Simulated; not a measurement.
**A series of single points on Ti3Si**

System: Ti3Si (Fm-3m, 4 atoms in the cell).
Method: Kohn-Sham DFT of a periodic cell, PBEsol, all-electron LAPW, scalar-relativistic, no spin polarisation.

The 7 runs differ only in the geometry, by an even scaling of the cell at fixed fractional positions. The structure derives from a Materials Project entry.

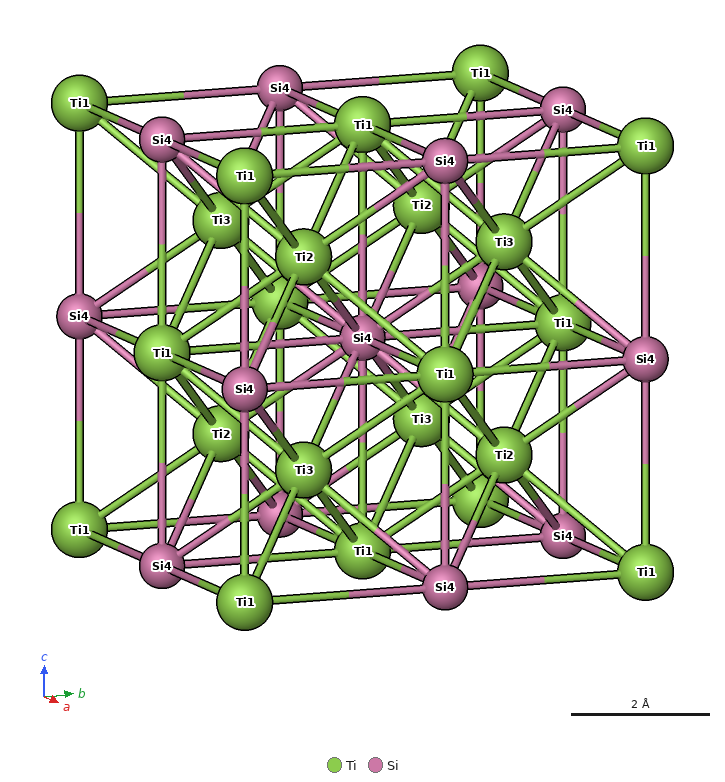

Figure 1. The structure of run 4 (ball-and-stick view of the cell 4 times as large as that of the calculation, set on its symmetry axes, seen slightly off an axis; atoms are numbered from 1 in the order of the input). An atom can appear more than once, as a periodic image.

## Input of run 4
```yaml
crystal:
  lattice:
    - [0.0, 3.144356, 3.144356]
    - [3.144356, 0.0, 3.144356]
    - [3.144356, 3.144356, 0.0]
  atoms:
    - { symbol: Ti, position: [0.0, 0.0, 0.0] }
    - { symbol: Ti, position: [0.25, 0.25, 0.25] }
    - { symbol: Ti, position: [0.75, 0.75, 0.75] }
    - { symbol: Si, position: [0.5, 0.5, 0.5] }
kpoints:
  mp_grid: { grid: [7, 7, 7] }
scf:
  occupations: { method: fermi_dirac, width: 0.05 }
hamiltonian:
  xc: pbesol
  pseudopotentials: { kind: all_electron, lapw: { basis_error: 0.001 } }
output:
  forces: true
  stress: true
  eigenvalues: true
```

Command:
```bash
dft run input.yaml --threads 2 --pin off --max-ram 8192MiB --backend cpu --events-out ev --progress --plain --runs-dir out
```

Run 2 differs from it as follows:
```diff
-    - [0.0, 3.144356, 3.144356]
-    - [3.144356, 0.0, 3.144356]
-    - [3.144356, 3.144356, 0.0]
+    - [0.0, 3.1018594933, 3.1018594933]
+    - [3.1018594933, 0.0, 3.1018594933]
+    - [3.1018594933, 3.1018594933, 0.0]
```

## Results, with one run withheld

```tsv
run	volume per atom (Å³)	free energy per atom, from the lowest run given (meV)	pressure (GPa)
1	14.611	1.91	3.59
2	14.922	?	?
3	15.233	0.00	−2.41
4	15.544	7.21	−4.98
5	15.855	19.15	−7.31
6	16.166	35.40	−9.41
7	16.477	55.53	−11.30
```

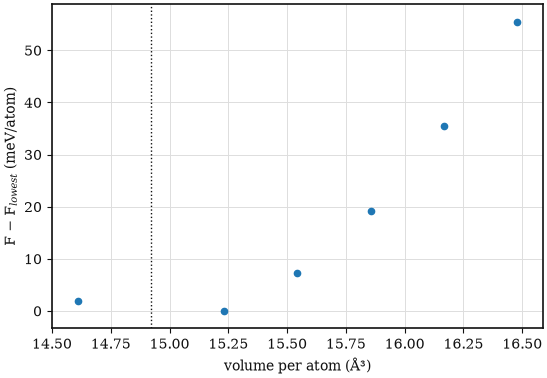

Figure 2. Free energy per atom of the runs given; the dotted line marks run 2.

What should run 2 give?

A cubic polynomial in V^(−2/3) (the Birch–Murnaghan form), fitted to the 6 runs given, misses them by at most 0.01 meV per atom. With x = V^(−2/3) − 0.15998 Å⁻², it reads F = 9.9812 − 5144.2 x + 5.5271e+05 x² − 2.2557e+05 x³ (meV per atom). At run 2 it gives −1.95 meV per atom, and the run itself gives −1.96. The slope of the fit gives a pressure −dF/dV of 0.44 GPa there, and the run prints 0.44 GPa. The fit has its minimum at 14.968 Å³ per atom, where V d²F/dV² gives 142 GPa: the bulk modulus at this level, since symmetry fixes the shape and the positions.

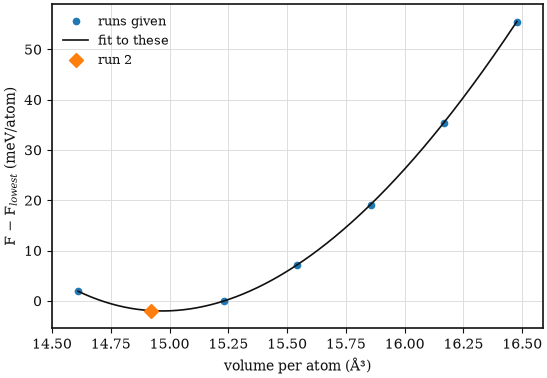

Figure 3. The fit and the withheld run.

## Output, shortened to warnings, some set-up lines, iterations and results (run 2)
```
Basis set: ecut = 255.61482480904334 eV, 537 PW (Γ), exchange–correlation at level 2
Symmetry: 48 space group operations
k-points: 20 of 343
Initial density: superposition of atomic densities (chi_scale 0.1, normalization cell, long waves kept (reshape's long-wave potential 0.00 eV rms))
[...]
SCF iter   1: F=—  HF=-77502.602876 eV  |F-HF|=—  |Δ(HF+E_count)|=         —  Δρ=2.67e-2  dr2=5.69e-1  ethr=1.18e-3  ⟨swp⟩=2.1  Hψ=3993  notcnv=0
SCF iter   2: F=—  HF=-77502.666815 eV  |F-HF|=—  |Δ(HF+E_count)|=   6.39e-2  Δρ=3.67e-2  dr2=1.58e0  ethr=1.18e-3  ⟨swp⟩=3.1  Hψ=2123  notcnv=0  recentre
SCF iter   3: F=—  HF=-77502.269103 eV  |F-HF|=—  |Δ(HF+E_count)|=   3.98e-1  Δρ=1.84e-2  dr2=3.36e-1  ethr=1.18e-3  ⟨swp⟩=3.0  Hψ=2064  notcnv=0
SCF iter   4: F=—  HF=-77502.156425 eV  |F-HF|=—  |Δ(HF+E_count)|=   1.13e-1  Δρ=5.35e-3  dr2=1.37e-2  ethr=2.85e-5  ⟨swp⟩=2.0  Hψ=3128  notcnv=0
SCF iter   5: F=—  HF=-77502.152046 eV  |F-HF|=—  |Δ(HF+E_count)|=         —  Δρ=2.40e-3  dr2=3.88e-3  ethr=2.85e-5  ⟨swp⟩=2.2  Hψ=1847  notcnv=0
SCF iter   6: F=—  HF=-77502.152441 eV  |F-HF|=—  |Δ(HF+E_count)|=   3.95e-4  Δρ=1.12e-3  dr2=8.78e-4  ethr=8.07e-6  ⟨swp⟩=2.2  Hψ=1851  notcnv=0
SCF iter   7: F=—  HF=-77502.152197 eV  |F-HF|=—  |Δ(HF+E_count)|=   2.44e-4  Δρ=3.42e-4  dr2=9.77e-5  ethr=1.83e-6  ⟨swp⟩=2.9  Hψ=1876  notcnv=0
SCF iter   8: F=—  HF=-77502.152204 eV  |F-HF|=—  |Δ(HF+E_count)|=   6.57e-6  Δρ=3.15e-4  dr2=1.28e-4  ethr=2.04e-7  ⟨swp⟩=3.0  Hψ=1889  notcnv=0
SCF iter   9: F=—  HF=-77502.152177 eV  |F-HF|=—  |Δ(HF+E_count)|=   2.62e-5  Δρ=1.12e-4  dr2=1.63e-5  ethr=2.04e-7  ⟨swp⟩=2.2  Hψ=1848  notcnv=0
SCF iter  10: F=—  HF=-77502.152173 eV  |F-HF|=—  |Δ(HF+E_count)|=   3.91e-6  Δρ=2.76e-5  dr2=9.50e-7  ethr=3.40e-8  ⟨swp⟩=2.2  Hψ=1850  notcnv=0
SCF iter  11: F=—  HF=-77502.152173 eV  |F-HF|=—  |Δ(HF+E_count)|=   2.38e-7  Δρ=7.71e-6  dr2=7.49e-8  ethr=1.98e-9  ⟨swp⟩=2.2  Hψ=1851  notcnv=0
SCF iter  12: F=-77502.152173 eV  HF=-77502.152173 eV  |F-HF|=4.51e-10  |Δ(HF+E_count)|=   1.52e-8  Δρ=5.25e-7  dr2=3.10e-10  ethr=1.56e-10  ⟨swp⟩=2.2  Hψ=1850  notcnv=0
SCF 1 converged in 12 iterations: F = -77502.152173 eV  dr2 = 3.10e-10
SCF converged after 12 iterations
Free energy (F): -77502.152173 eV
Harris-Foulkes:  -77502.152173 eV  (|F-HF|=4.51e-10)
Internal energy: -77502.084426 eV  (E = F + TS)
E sigma→0 (E₀):  -77502.118299 eV
Entropy (-TS):   -0.067748 eV (-16.937 meV/atom)
Fermi energy:    14.939755 eV
--- Per-component energies (eV) ---
  E_band       = -1049.440878
  E_kinetic    = 78185.129537
  E_xc         = -3923.618882
  E_electrostatic = -151763.595081  (all electrons and nuclei)
  E_smearing   = -0.067748  (= −TS)
  E_closure    = 0.000000  (closes the sum)
  E_atoms      = -77473.275865  (free atoms, spherical and without spin; not in F)
  Σ components = -77502.152173   (vs F -77502.152173, Δ=0.00e0)
  Basis errors (estimates in eV, not in F): energy 1.2e-4 per atom: plane waves 8.1e-5 (4.3e-5 summed), levels above the bands 1.2e-22, relativity 5.2e-9, radial functions 3.4e-5, core shells 2.3e-7; eigenvalues (radial functions only) 9.9e-7; not estimated: angular momenta, meshes, grids; target …
--- Forces (eV/Å), atoms counted from 1 ---
  atom   1  Ti    -0.00000000    -0.00000000    -0.00000000
  atom   2  Ti    -0.00000000     0.00000000     0.00000000
  atom   3  Ti    -0.00000000    -0.00000000    -0.00000000
  atom   4  Si     0.00000000    -0.00000000     0.00000000
  max |Σ_I F_I| component: 7.40e-17 eV/Å
--- Stress (GPa, compression-positive) ---
        0.441701       0.000000       0.000000
        0.000000       0.441701       0.000000
        0.000000       0.000000       0.441701
  P = ⅓ Tr σ = 0.4417 GPa (4.417 kbar)
```

Time and hardware: 6 timed runs behind this (PBEsol single point; inputs of 4 atoms) took 7.5 to 8.4 s of wall time each (median 8 s), on 2 threads of Arm Neoverse V2. The hosts were shared with other jobs. The program was a development build.
